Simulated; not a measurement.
# Mode Grüneisen parameters of LiCl

LiCl (space group Fm3̄m, No. 225), with a = 5.149 Å. Phonons computed with PBE in Quantum ESPRESSO and phonopy by finite displacements in a 3 × 3 × 3 supercell.

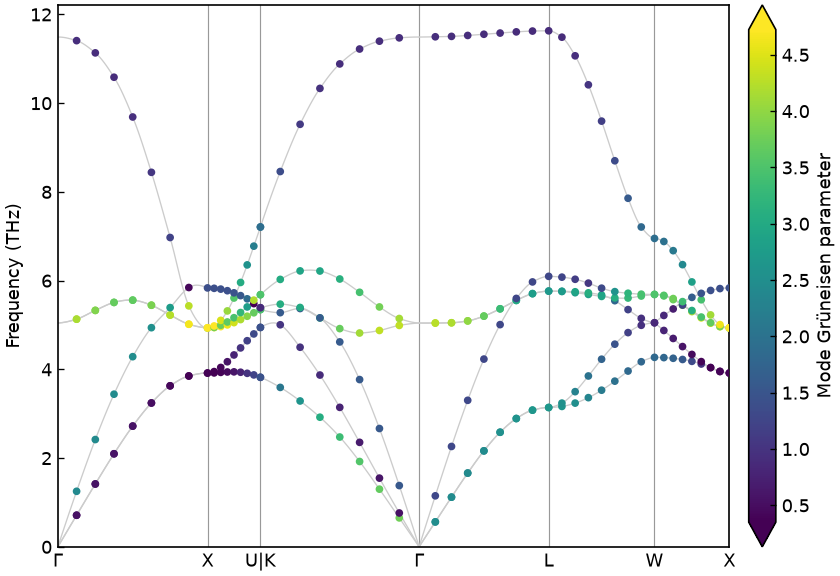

The Grüneisen parameter of a mode, −d ln ω / d ln V, tells how its frequency responds to a change of volume; here it comes from phonons at 98.5 and 101.5 % of the volume. Apart from Γ itself it runs on this path from 0.30 (between U and X, about 12 % of the way from U, 5.48 THz) to 4.80 (at X, 4.93 THz). All the modes shown soften when the crystal expands.

Measured cost of this study's runs, whether or not they are used above (PBE, LiCl, cutoff 45 Ry), on shared hosts:

| program | run | atoms | k-mesh | supercell | hardware | runs | wall time |
| --- | --- | --- | --- | --- | --- | --- | --- |
| Quantum ESPRESSO's pw.x | SCF | 2 | 6×6×6 | – | 4 MPI ranks of Arm Neoverse V1 | 1 | 2 s |
| Quantum ESPRESSO's pw.x | cell relaxation | 2 | 8×8×8 | – | 4 MPI ranks of Arm Neoverse V1 | 1 | 13 s |
| Quantum ESPRESSO's pw.x | SCF | 2 | 8×8×8 | – | 4 MPI ranks of Arm Neoverse V1 | 6 | 3.3 to 3.6 s each |
| Quantum ESPRESSO's ph.x | phonons by linear response | 2 | 8×8×8 | – | 4 MPI ranks of Arm Neoverse V1 | 6 | 38 to 41 s each |
| Quantum ESPRESSO's pw.x | SCF | 54 in the unit cell | 2×2×2 | 3×3×3 | 2 MPI ranks of Arm Neoverse V1 | 4 | 24 to 28 min each |

Each time is that of one step. Some steps read the files of earlier runs, which need not all be listed here.

[This study's Quantum ESPRESSO runs used version 7.5.]
